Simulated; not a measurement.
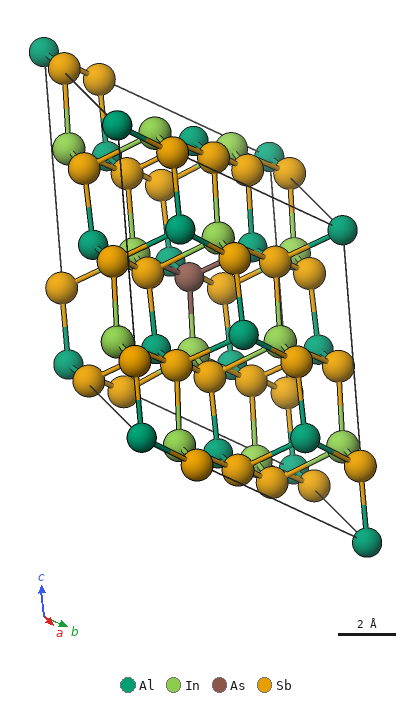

Figure 1. The structure as given in the input (ball-and-stick view of the cell of the calculation, seen slightly off an axis). An atom can appear more than once, as a periodic image.

# Geometry relaxation, with input and output: Al8In8Sb15As (charge −1) (part 1 of 4)

- system: Al8In8Sb15As (defect cell, 32 atoms in the cell, total charge −1)
- method: DFT PBE, scalar-relativistic, plane waves, PAW, spin-polarised

The structure derives from a Materials Project entry. It belongs to a series of runs on one base structure; here: As on a Sb site (g), charge -1, atoms relaxed at the host's cell.

**What the program printed**
```
Engine: dft, x86_64-unknown-linux-gnu
Pseudopotentials: kind: paw
Pseudopotential: Al, paw, valence charge 3, recommended cutoff 420 eV (normal), Al.paw
Pseudopotential: In, paw, valence charge 13, recommended cutoff 420 eV (normal), In.paw
Pseudopotential: As, paw, valence charge 15, recommended cutoff 420 eV (normal), As.paw
Pseudopotential: Sb, paw, valence charge 15, recommended cutoff 420 eV (normal), Sb.paw
Functional definition: PBE
  parameter kappa = 0.804
  parameter beta = 0.06672455060314922
  exchange = pbe_x(kappa = kappa, mu = beta*pi^2/3)
  correlation = pbe_c(beta = beta)
Crystal: 32 atoms, lattice volume = 1059.593 Å³
Basis set: ecut = 420 eV, 20833 PW (Γ), exchange–correlation on 150×150×150 points (8 copies of the dense FFT grid, shifted against one another)
Bands: 222, of which v1, the nominal top of the filled ones, is band 185 counted from 1 (184 counted from 0)
Symmetry: 4 space group operations
Space group: Fmm2 (ITA 42), of the structure as read, at distance tolerance 1.0e-4 Å
Magnetic group: BNS 42.219 (UNI 317), of the structure as read, at distance tolerance 1.0e-4 Å
k-points: 3 of 8 (time reversal used)
Non-local potential: Al, projectors of the file, l = 0: 2, l = 1: 2, l = 2: 1
Non-local potential: In, projectors of the file, l = 0: 2, l = 1: 2, l = 2: 2, l = 3: 2
Non-local potential: As, projectors of the file, l = 0: 2, l = 1: 2, l = 2: 3, l = 3: 1
Non-local potential: Sb, projectors of the file, l = 0: 2, l = 1: 2, l = 2: 2, l = 3: 2
PAW form: soft (Blöchl's): semilocal exchange-correlation on the pseudo side does not see the compensation charge
PAW one-centre angular grid: Al, 110 points (default); XC on 64 Gauss nodes
PAW one-centre angular grid: In, 590 points (default); XC on 64 Gauss nodes
PAW one-centre angular grid: As, 590 points (default); XC on 64 Gauss nodes
PAW one-centre angular grid: Sb, 590 points (default); XC on 64 Gauss nodes
Initial density: superposition of atomic densities (chi_scale 0.1, normalization cell)
Starting moments: Σ|m| = 1 μB on 5 of 32 sites
Initial wavefunctions: pseudopotential atomic-orbital guess
Functional: x = pbe(κ = 0.804, μ = 0.2195149727645171), c = pbe(β = 0.06672455060314922)
iter 1 solved again at ethr=2.18e-3 eV; its pass at ethr=3.10e-3 eV (dr2=8.05e0 eV) is discarded
SCF iter   1: F=—  HF=-151205.176112 eV  |F-HF|=—  |Δ(HF+E_count)|=         —  Δρ=1.28e-2 (↑1.28e-2 ↓1.22e-2)  dr2=8.05e0  dr2_m=9.92e-2  M=0.313 μB ∫|m|=0.336 μB  β_m=0.30  ethr=2.18e-3  ⟨swp⟩=2.2  Hψ=6958  notcnv=0
preconditioner: auto → Kerker (q_TF=auto, 2.288 Å⁻¹)  [metal: Δε(μ)=0.004 eV  Ē_g=10.689 eV  σ=0.020 eV  W_gap=0.12  n_scr=200 (ndim 8)  ℏωp=16.5 eV  f_vac=0.001  D(μ)=30.82/eV (n_scr^D=216)]
spin=Collinear: Kerker preconditioning applied to the charge; magnetization (m = ρ↑ − ρ↓) channel mixes plain (no charge-response kernel on spin).
SCF iter   2: F=—  HF=-151204.480893 eV  |F-HF|=—  |Δ(HF+E_count)|=   6.95e-1  Δρ=9.83e-3 (↑9.83e-3 ↓9.58e-3)  dr2=4.90e0  dr2_m=4.95e-2  M=0.291 μB ∫|m|=0.310 μB  β_m=0.30  ethr=2.18e-3  ⟨swp⟩=1.0  Hψ=1332  notcnv=0
SCF iter   3: F=—  HF=-151203.835006 eV  |F-HF|=—  |Δ(HF+E_count)|=   6.46e-1  Δρ=3.74e-3 (↑3.00e-3 ↓3.74e-3)  dr2=4.48e-1  dr2_m=2.46e-2  M=0.266 μB ∫|m|=0.282 μB  β_m=0.30  ethr=1.33e-3  ⟨swp⟩=4.0  Hψ=2406  notcnv=0
SCF iter   4: F=—  HF=-151203.713607 eV  |F-HF|=—  |Δ(HF+E_count)|=   1.21e-1  Δρ=1.59e-3 (↑1.43e-3 ↓1.59e-3)  dr2=9.40e-2  dr2_m=1.22e-2  M=0.249 μB ∫|m|=0.261 μB  β_m=0.30  ethr=1.21e-4  ⟨swp⟩=2.0  Hψ=2458  notcnv=0  defer=170
SCF iter   5: F=—  HF=-151203.737081 eV  |F-HF|=—  |Δ(HF+E_count)|=   2.35e-2  Δρ=1.27e-3 (↑1.27e-3 ↓1.20e-3)  dr2=4.66e-2  dr2_m=6.17e-3  M=0.233 μB ∫|m|=0.244 μB  β_m=0.30  ethr=2.55e-5  ⟨swp⟩=3.0  Hψ=1842  notcnv=0  defer=170
SCF iter   6: F=—  HF=-151203.773015 eV  |F-HF|=—  |Δ(HF+E_count)|=   3.59e-2  Δρ=6.71e-4 (↑6.71e-4 ↓6.41e-4)  dr2=3.39e-3  dr2_m=3.09e-3  M=0.217 μB ∫|m|=0.227 μB  β_m=0.30  ethr=1.26e-5  ⟨swp⟩=2.2  Hψ=2325  notcnv=0  defer=170
SCF iter   7: F=—  HF=-151203.775933 eV  |F-HF|=—  |Δ(HF+E_count)|=   2.92e-3  Δρ=4.85e-4 (↑4.85e-4 ↓4.79e-4)  dr2=1.94e-3  dr2_m=1.56e-3  M=0.204 μB ∫|m|=0.213 μB  β_m=0.30  ethr=9.19e-7  ⟨swp⟩=2.0  Hψ=2233  notcnv=0  defer=170
Mixer restart at iter 7: flushing history
spin-set hold released at iteration 7 (site moments contracting): the magnetisation degrees of freedom join the quasi-Newton model from the next iteration; the mixer history was flushed
SCF iter   8: F=—  HF=-151203.777335 eV  |F-HF|=—  |Δ(HF+E_count)|=   1.40e-3  Δρ=3.53e-4 (↑3.47e-4 ↓3.53e-4)  dr2=1.23e-3  dr2_m=7.91e-4  M=0.192 μB ∫|m|=0.200 μB  β_m=0.65  ethr=5.25e-7  ⟨swp⟩=2.0  Hψ=1552  notcnv=0  defer=170
SCF iter   9: F=—  HF=-151203.779620 eV  |F-HF|=—  |Δ(HF+E_count)|=   2.29e-3  Δρ=5.10e-5 (↑4.31e-5 ↓5.10e-5)  dr2=1.41e-4  dr2_m=6.89e-6  M=0.143 μB ∫|m|=0.151 μB  β_m=0.68  ethr=3.32e-7  ⟨swp⟩=2.0  Hψ=1914  notcnv=0  defer=170
SCF iter  10: F=—  HF=-151203.779784 eV  |F-HF|=—  |Δ(HF+E_count)|=   1.65e-4  Δρ=3.54e-5 (↑2.93e-5 ↓3.54e-5)  dr2=7.25e-5  dr2_m=4.15e-6  M=0.125 μB ∫|m|=0.131 μB  β_m=0.84  ethr=3.81e-8  ⟨swp⟩=2.0  Hψ=2274  notcnv=0  defer=170
SCF iter  11: F=—  HF=-151203.779934 eV  |F-HF|=—  |Δ(HF+E_count)|=   1.50e-4  Δρ=1.42e-5 (↑1.38e-5 ↓1.42e-5)  dr2=7.35e-6  dr2_m=1.29e-6  M=0.081 μB ∫|m|=0.085 μB  β_m=0.92  ethr=4.23e-9  ⟨swp⟩=15.3  Hψ=11712  notcnv=0
SCF iter  12: F=—  HF=-151203.779950 eV  |F-HF|=—  |Δ(HF+E_count)|=   1.64e-5  Δρ=8.80e-6 (↑8.80e-6 ↓8.18e-6)  dr2=7.78e-7  dr2_m=5.91e-7  M=0.055 μB ∫|m|=0.058 μB  β_m=0.96  ethr=1.99e-9  ⟨swp⟩=12.0  Hψ=10959  notcnv=0
SCF iter  13: F=—  HF=-151203.779956 eV  |F-HF|=—  |Δ(HF+E_count)|=   5.78e-6  Δρ=6.01e-6 (↑6.01e-6 ↓4.95e-6)  dr2=1.43e-7  dr2_m=2.72e-7  M=0.039 μB ∫|m|=0.041 μB  β_m=0.98  ethr=2.11e-10  ⟨swp⟩=10.3  Hψ=9111  notcnv=0
SCF iter  14: F=—  HF=-151203.779959 eV  |F-HF|=—  |Δ(HF+E_count)|=   2.93e-6  Δρ=3.79e-6 (↑3.69e-6 ↓3.79e-6)  dr2=7.37e-8  dr2_m=1.25e-7  M=0.026 μB ∫|m|=0.028 μB  β_m=0.99  ethr=3.87e-11  ⟨swp⟩=10.2  Hψ=9084  notcnv=0
SCF iter  15: F=-151203.779961 eV  HF=-151203.779961 eV  |F-HF|=4.20e-8  |Δ(HF+E_count)|=   2.17e-6  Δρ=1.29e-6 (↑1.25e-6 ↓1.29e-6)  dr2=3.45e-8  dr2_m=1.21e-8  M=0.008 μB ∫|m|=0.008 μB  ethr=2.00e-11  ⟨swp⟩=11.3  Hψ=9052  notcnv=0
WARN: the starting moments were not kept: the SCF closed with an absolute magnetisation of 8.4e-3 μB, where they sum to 1 μB in size (5 sites). That is at most 0.1 of that sum. Measured as dr2_m measures the in/out step, that magnetisation stands 3.2e-7 eV from none, at or under the dr2_threshold of 1.6e-5 eV: it is no larger than a step whose dr2_m would equal this threshold. The system may hold no moment; this SCF shows only that its start led to no more than that. To try another start: raise the starting moments (crystal.atoms[].spin, magnetization.per_species, magnetization.initial_magnetization, or on a non-collinear deck that types none of these the spinor_matrix: blocks that start its atoms; where the total moment is fixed, keep their sum and leave initial_magnetization as it is; typed ones take the place of any that the run laid by itself, positive ones on a crystal's lanthanoids without a Hubbard term where scf.initial_density.shell_occupations: [] is typed) or, if the notice of its spin-set hold's release reads "site moments contracting" or "site moments show no strong build", lengthen the hold (scf.mixing.spin_hold: { on: { confirm: 4 } }). Each may lead to a state that holds a moment. A second SCF, from the converged charge density, with the starting moments and any scf.initial_density.shell_occupations laid on it anew, would have followed, and was not run: the deck does not ask for one (magnetization.retry_lost_moments is false, the default). To let it run, set magnetization.retry_lost_moments: true and run the deck again, where that key's refused combinations let it; where memory then withholds it, that run's warning says so.
SCF 1 converged in 15 iterations: F = -151203.779961 eV  dr2 = 3.45e-8
  greatest PAW one-centre occupation: 0.999 electrons in one spin orbital (limit 2), on the As atom at site 16 (counted from 0), in its partial waves of l = 2
relax step   1: F+E_penalty+E_count = -151203.77996137 eV  Δ(F+E_penalty+E_count) = +0.000e0 eV  max|allowed force component| = 5.783e-2 eV/Å  Δτ_max = 0.0000 Å  (15 SCF iters, dr2 threshold 1.56e-5 eV, accepted)
Initial density: handed on by an earlier stage of this run
Starting moments: Σ|m| = 1 μB on 5 of 32 sites; this step starts from the density that it was given
Initial wavefunctions: those handed on with the density
iter 1 solved again at ethr=6.65e-7 eV; its pass at ethr=3.10e-3 eV (dr2=2.45e-3 eV) is discarded
SCF iter   1: F=—  HF=-151203.780172 eV  |F-HF|=—  |Δ(HF+E_count)|=         —  Δρ=2.60e-4 (↑2.38e-4 ↓2.60e-4)  dr2=2.59e-3  dr2_m=5.90e-5  M=0.008 μB ∫|m|=0.010 μB  β_m=0.30  ethr=6.65e-7  ⟨swp⟩=3.0  Hψ=3702  notcnv=0  defer=178
preconditioner: auto → Kerker (q_TF=auto, 2.288 Å⁻¹)  [metal: Δε(μ)=0.008 eV  Ē_g=11.042 eV  σ=0.020 eV  W_gap=0.21  n_scr=200 (ndim 8)  ℏωp=16.5 eV  f_vac=0.053  D(μ)=34.87/eV (n_scr^D=248)]
spin=Collinear: Kerker preconditioning applied to the charge; magnetization (m = ρ↑ − ρ↓) channel mixes plain (no charge-response kernel on spin).
SCF iter   2: F=—  HF=-151203.780032 eV  |F-HF|=—  |Δ(HF+E_count)|=   1.40e-4  Δρ=1.95e-4 (↑1.82e-4 ↓1.95e-4)  dr2=1.68e-3  dr2_m=3.01e-5  M=0.008 μB ∫|m|=0.009 μB  β_m=0.65  ethr=6.65e-7  ⟨swp⟩=1.0  Hψ=1154  notcnv=0  defer=178
SCF iter   3: F=—  HF=-151203.779815 eV  |F-HF|=—  |Δ(HF+E_count)|=   2.17e-4  Δρ=2.50e-5 (↑2.34e-5 ↓2.50e-5)  dr2=9.26e-5  dr2_m=5.26e-7  M=0.006 μB ∫|m|=0.006 μB  β_m=0.79  ethr=4.56e-7  ⟨swp⟩=2.0  Hψ=1546  notcnv=0  defer=178
SCF iter   4: F=—  HF=-151203.780187 eV  |F-HF|=—  |Δ(HF+E_count)|=   3.73e-4  Δρ=1.14e-5 (↑1.14e-5 ↓1.13e-5)  dr2=2.69e-5  dr2_m=3.06e-8  M=0.005 μB ∫|m|=0.005 μB  β_m=0.81  ethr=2.51e-8  ⟨swp⟩=2.0  Hψ=2266  notcnv=0  defer=178
SCF iter   5: F=—  HF=-151203.780186 eV  |F-HF|=—  |Δ(HF+E_count)|=   1.16e-6  Δρ=5.98e-6 (↑5.98e-6 ↓5.97e-6)  dr2=6.59e-6  dr2_m=3.95e-9  M=0.004 μB ∫|m|=0.004 μB  β_m=0.79  ethr=7.30e-9  ⟨swp⟩=2.0  Hψ=2266  notcnv=0  defer=178
SCF iter   6: F=—  HF=-151203.780186 eV  |F-HF|=—  |Δ(HF+E_count)|=   1.40e-8  Δρ=3.18e-6 (↑3.12e-6 ↓3.18e-6)  dr2=1.43e-6  dr2_m=4.85e-9  M=0.003 μB ∫|m|=0.003 μB  β_m=0.90  ethr=1.79e-9  ⟨swp⟩=2.0  Hψ=2266  notcnv=0  defer=178
SCF iter   7: F=—  HF=-151203.780187 eV  |F-HF|=—  |Δ(HF+E_count)|=   4.82e-7  Δρ=1.17e-6 (↑1.15e-6 ↓1.17e-6)  dr2=1.80e-7  dr2_m=7.68e-10  M=0.002 μB ∫|m|=0.002 μB  β_m=0.95  ethr=3.87e-10  ⟨swp⟩=2.0  Hψ=2266  notcnv=0  defer=178
iter 8 did not close the SCF: its close was put off for a magnetic moment that had not settled (scf_convergence_deferred on its scf_iter line)
SCF iter   8: F=-151203.780187 eV  HF=-151203.780187 eV  |F-HF|=1.20e-8  |Δ(HF+E_count)|=   1.03e-7  Δρ=5.52e-7 (↑5.28e-7 ↓5.52e-7)  dr2=3.23e-8  dr2_m=3.76e-10  M=0.001 μB ∫|m|=0.001 μB  β_m=0.97  ethr=2.71e-11  ⟨swp⟩=16.0  Hψ=8937  notcnv=0
SCF iter   9: F=-151203.780187 eV  HF=-151203.780187 eV  |F-HF|=2.21e-9  |Δ(HF+E_count)|=   2.35e-8  Δρ=2.60e-7 (↑2.60e-7 ↓2.47e-7)  dr2=4.15e-9  dr2_m=1.81e-10  M=0.001 μB ∫|m|=0.001 μB  ethr=8.75e-12  ⟨swp⟩=6.0  Hψ=6966  notcnv=0
the starting moments were not kept: the SCF closed with an absolute magnetisation of 9.5e-4 μB, where they sum to 1 μB in size (5 sites). That is at most 0.1 of that sum. Measured as dr2_m measures the in/out step, that magnetisation stands 4.5e-9 eV from none, at or under the dr2_threshold of 1.0e-7 eV: it is no larger than a step whose dr2_m would equal this threshold.
SCF 2 converged in 9 iterations: F = -151203.780187 eV  dr2 = 4.15e-9
relax step   2: F+E_penalty+E_count = -151203.78018692 eV  Δ(F+E_penalty+E_count) = -2.255e-4 eV  max|allowed force component| = 5.844e-2 eV/Å  Δτ_max = 0.0162 Å  (9 SCF iters, accepted)
SCF iter   1: F=—  HF=-151203.781926 eV  |F-HF|=—  |Δ(HF+E_count)|=         —  Δρ=1.13e-4 (↑1.07e-4 ↓1.13e-4)  dr2=5.45e-4  dr2_m=3.64e-6  M=0.001 μB ∫|m|=0.001 μB  β_m=0.30  ethr=1.55e-6  ⟨swp⟩=3.0  Hψ=2504  notcnv=0  defer=178
preconditioner: auto → Resta (q_TF=auto, 2.288 Å⁻¹)  ε∞=3.2  [insulator: Δε(μ)=0.208 eV  Ē_g=11.053 eV  σ=0.020 eV  W_gap=0.50  n_scr=200 (ndim 8)  ℏωp=16.5 eV  f_vac=0.053  D(μ)=36.13/eV (n_scr^D=248)  ε∞_Penn≈3.2]
spin=Collinear: Resta preconditioning applied to the charge; magnetization (m = ρ↑ − ρ↓) channel mixes plain (no charge-response kernel on spin).
SCF iter   2: F=—  HF=-151203.781870 eV  |F-HF|=—  |Δ(HF+E_count)|=   5.56e-5  Δρ=8.20e-5 (↑7.83e-5 ↓8.20e-5)  dr2=2.57e-4  dr2_m=1.87e-6  M=0.001 μB ∫|m|=0.001 μB  β_m=0.64  ethr=1.48e-7  ⟨swp⟩=1.0  Hψ=1536  notcnv=0  defer=178
preconditioner: auto → Kerker (q_TF=auto, 2.288 Å⁻¹)  [metal: Δε(μ)=0.007 eV  Ē_g=11.043 eV  σ=0.020 eV  W_gap=0.18  n_scr=200 (ndim 8)  ℏωp=16.5 eV  f_vac=0.053  D(μ)=36.07/eV (n_scr^D=248)]
spin=Collinear: Kerker preconditioning applied to the charge; magnetization (m = ρ↑ − ρ↓) channel mixes plain (no charge-response kernel on spin).
SCF iter   3: F=—  HF=-151203.781836 eV  |F-HF|=—  |Δ(HF+E_count)|=   3.41e-5  Δρ=1.50e-5 (↑1.50e-5 ↓1.49e-5)  dr2=2.42e-5  dr2_m=1.51e-8  M=0.001 μB ∫|m|=0.001 μB  β_m=0.82  ethr=6.98e-8  ⟨swp⟩=2.0  Hψ=1450  notcnv=0  defer=178
SCF iter   4: F=—  HF=-151203.782231 eV  |F-HF|=—  |Δ(HF+E_count)|=   3.94e-4  Δρ=4.19e-6 (↑4.18e-6 ↓4.19e-6)  dr2=2.49e-6  dr2_m=9.43e-11  M=0.000 μB ∫|m|=0.000 μB  β_m=0.82  ethr=6.56e-9  ⟨swp⟩=2.0  Hψ=1530  notcnv=0  defer=178
SCF iter   5: F=—  HF=-151203.782231 eV  |F-HF|=—  |Δ(HF+E_count)|=  3.49e-10  Δρ=1.73e-6 (↑1.72e-6 ↓1.73e-6)  dr2=6.13e-7  dr2_m=6.62e-11  M=0.000 μB ∫|m|=0.000 μB  β_m=0.91  ethr=6.76e-10  ⟨swp⟩=2.0  Hψ=2266  notcnv=0  defer=178
SCF iter   6: F=—  HF=-151203.782231 eV  |F-HF|=—  |Δ(HF+E_count)|=   7.81e-8  Δρ=8.34e-7 (↑8.29e-7 ↓8.34e-7)  dr2=1.75e-7  dr2_m=1.94e-11  M=0.000 μB ∫|m|=0.000 μB  β_m=0.85  ethr=1.66e-10  ⟨swp⟩=2.0  Hψ=2266  notcnv=0  defer=178
SCF iter   7: F=-151203.782231 eV  HF=-151203.782231 eV  |F-HF|=1.58e-8  |Δ(HF+E_count)|=   2.74e-9  Δρ=5.06e-7 (↑5.06e-7 ↓5.06e-7)  dr2=4.47e-8  dr2_m=1.11e-11  M=0.000 μB ∫|m|=0.000 μB  ethr=2.71e-11  ⟨swp⟩=15.0  Hψ=10584  notcnv=0
the starting moments were not kept: the SCF closed with an absolute magnetisation of 2.2e-4 μB, where they sum to 1 μB in size (5 sites). That is at most 0.1 of that sum. Measured as dr2_m measures the in/out step, that magnetisation stands 2.4e-10 eV from none, at or under the dr2_threshold of 1.0e-7 eV: it is no larger than a step whose dr2_m would equal this threshold.
SCF 3 converged in 7 iterations: F = -151203.782231 eV  dr2 = 4.47e-8
relax step   3: F+E_penalty+E_count = -151203.78223059 eV  Δ(F+E_penalty+E_count) = -2.044e-3 eV  max|allowed force component| = 9.543e-3 eV/Å  Δτ_max = 0.0083 Å  (7 SCF iters, accepted)
```

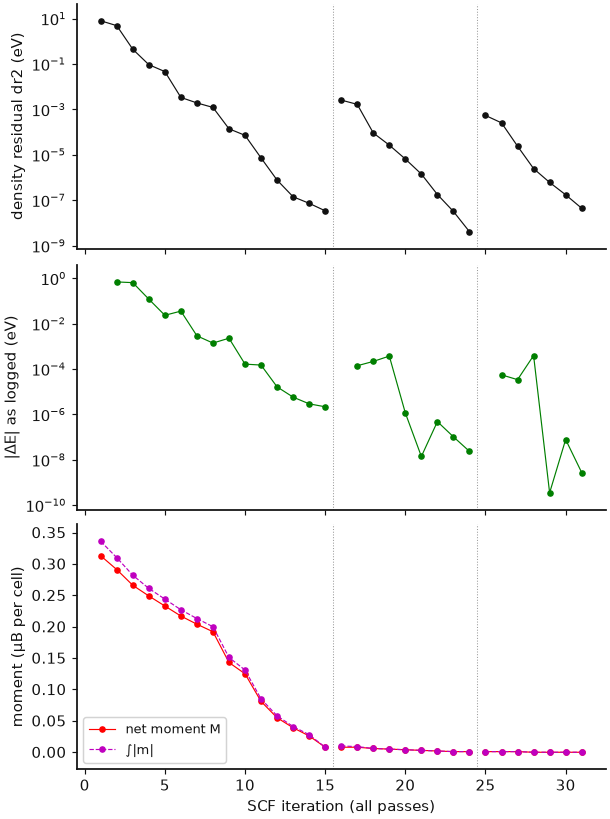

Figure 2. Convergence of the self-consistent field: density residual dr2, size of the energy change and magnetic moment against the SCF iteration. The dotted lines part the SCF passes of the relaxation: geometry steps, rejected trials and re-solves on a re-selected basis. The passes take 15, 9 and 7 iterations. The net moment goes from 0.3 to 0.0 μB per cell, and ∫|m| falls to zero.

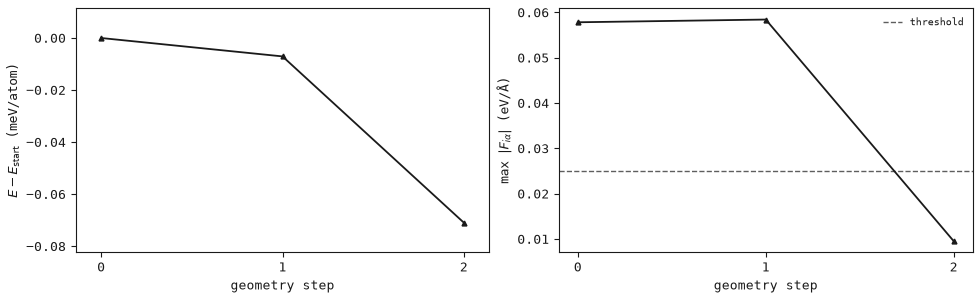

Figure 3. Progress of the relaxation, step by step (the first geometry is step 0 here and step 1 in the log). The energy falls by 0.1 meV per atom in 2 geometry steps. The largest force component goes from 0.058 to 0.0095 eV/Å. The largest move is that of As17, 0.011 Å. Largest moves by element: As 0.011 Å, In 0.010 Å, Sb 0.009 Å, Al 0.009 Å. The cell doesn't change. Distances before and after: Al3–As17 2.562 → 2.550 Å, In11–Sb19 2.861 → 2.868 Å, Al4–Sb23 2.735 → 2.731 Å. (Atoms are counted from 1 in the order of the input.)

```
SCF converged after 7 iterations
Magnetization: 0.0002 μB (184.5001 up, 184.4999 down)
Absolute magnetization: 0.0002 μB (∫|ρ↑−ρ↓|, with the PAW one-centre terms)
Spin contamination: 0.0000 ħ² per cell (⟨S²⟩ above its minimum at these occupations)
Per-site moments (μB) at R_I (Å): [(7.052759390222283e-6, 1.1203227398527302), (7.05275939030114e-6, 1.1203227398527307), (2.798485185256885e-6, 1.0517229072390388), (4.6440814205822116e-6, 1.1211798974734246), (2.7984851850146557e-6, 1.0517229072390386), (4.644081420451999e-6, 1.1211798974734242), (7.052759390078404e-6, 1.1203227398527305), (7.0527593903525435e-6, 1.1203227398527305), (3.1266882567792324e-6, 1.1206321210192824), (3.101904306550173e-6, 1.175698680345099), (3.1266882570551017e-6, 1.1206321210192824), (3.8587381467118856e-6, 1.1757181120833513), (3.101904306345246e-6, 1.1756986803450984), (3.1019043062290873e-6, 1.175698680345099), (3.8587381465615965e-6, 1.1757181120833513), (3.101904306425901e-6, 1.1756986803450984), (1.282105180623266e-6, 1.0517229072390386), (1.5466071895121645e-6, 1.127757757992721), (2.390734518610011e-6, 1.1203227398527305), (2.3907345185986506e-6, 1.1203227398527302), (2.864506484211882e-6, 1.125538723386294), (2.8645064841372956e-6, 1.125538723386294), (2.753045104742184e-6, 1.1266938868995202), (1.54660718946339e-6, 1.1277577579927203), (1.826106036350754e-6, 1.1211798974734246), (1.8563635644831293e-6, 1.121342833717319), (1.8261060358328434e-6, 1.1211798974734246), (1.8563635645072909e-6, 1.1213428337173197), (1.8261060362443695e-6, 1.1211798974734242), (1.8563635646833014e-6, 1.121342833717319), (1.8563635646238754e-6, 1.12134283371732), (1.826106035915336e-6, 1.1211798974734242)]
Free energy (F): -151203.782231 eV
Harris-Foulkes:  -151203.782231 eV  (|F-HF|=1.58e-8)
Internal energy: -151203.775019 eV  (E = F + TS)
E sigma→0 (E₀):  -151203.778625 eV
Entropy (-TS):   -0.007212 eV (-0.225 meV/atom)
Fermi energy:    7.280821 eV
--- Per-component energies (eV) ---
  E_band       = -4023.162560
  E_kinetic    = 5326.441529
  E_local      = -43183.361426  (includes V_loc(G=0)·N_el)
  E_nonlocal   = 7796.094734
  E_hartree    = 19126.719863
  E_xc         = -4189.316356
  E_vxc        = -2540.175317  (∫ρ·V_xc dr)
  E_paw        = -107461.914721  (= ΣΔE_a)
  E_vpaw       = -9675.600467  (= ΣTr[D̂ρ^β])
  E_aug_tail   = 0.000173  (compensation charges beyond the density's cutoff)
  E_ewald      = -28618.438816
  E_smearing   = -0.007212  (= −TS)
  E_closure    = -0.000000  (closes the sum)
  E_deformation_potential = -11.648774  (in the stress; not in F)
  Σ components = -151203.782231   (vs F -151203.782231, Δ=0.00e0)
```

Run time: the PBE relaxation behind this (32 atoms in its input) took 3.3 min of wall time on 4 threads of Intel Xeon Platinum 8488C (Sapphire Rapids), with a peak memory of 4.6 GiB. The command was `dft run input.yaml --threads 4 --pin off --max-ram 10240MiB --backend cpu --events-out ev --progress --plain --runs-dir out`. The machine was shared, and the program was a development build.
